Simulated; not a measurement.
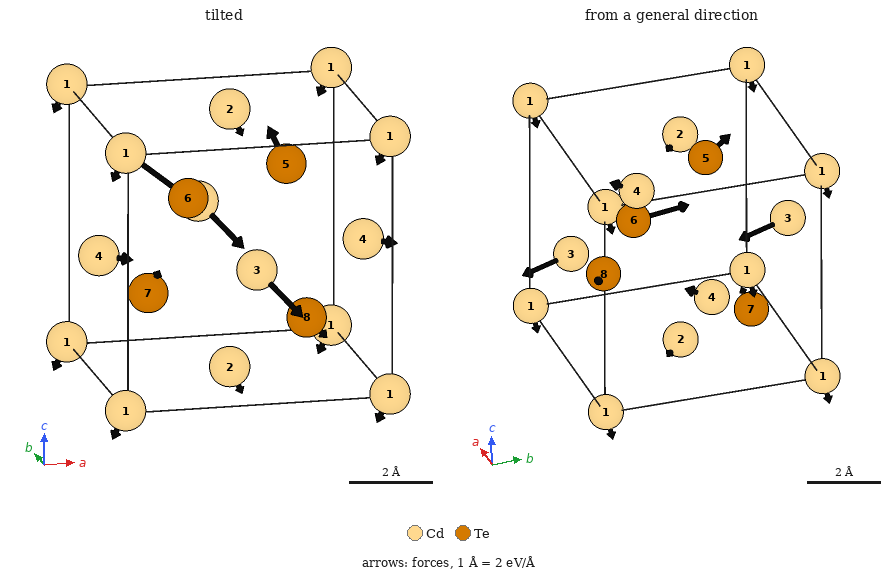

Spheres-only model, viewed slightly off an axis and from a general direction. Lines trace the edges of the simulation cell. The arrows are the computed forces on the atoms.

System: CdTe. Computational set-up: unnamed code, DFT PBEsol, scalar-relativistic, plane waves, PAW, 420 eV cutoff, k-point mesh 4×4×4, Gaussian smearing of 0.05 eV, no spin polarisation.

**Would an optimiser stop at this geometry?**

No. The atoms still feel forces of up to about 3.2 eV/Å, far above a usual threshold of 0.01 to 0.03 eV/Å.

**Name the atom under the greatest force.**

Te6, about 3.2 eV/Å.

The model was built from a structure as deposited in the Crystallography Open Database. The cell was then strained or its atoms displaced on purpose. A calculation with the program used it as input.

Run time: the PBEsol single point behind this (8 atoms in its input) took 26 s of wall time on one thread of AMD EPYC 9R45 (Zen 5), with a peak memory of 0.88 GiB. The host was shared, so the time is rough. The program was a development build.
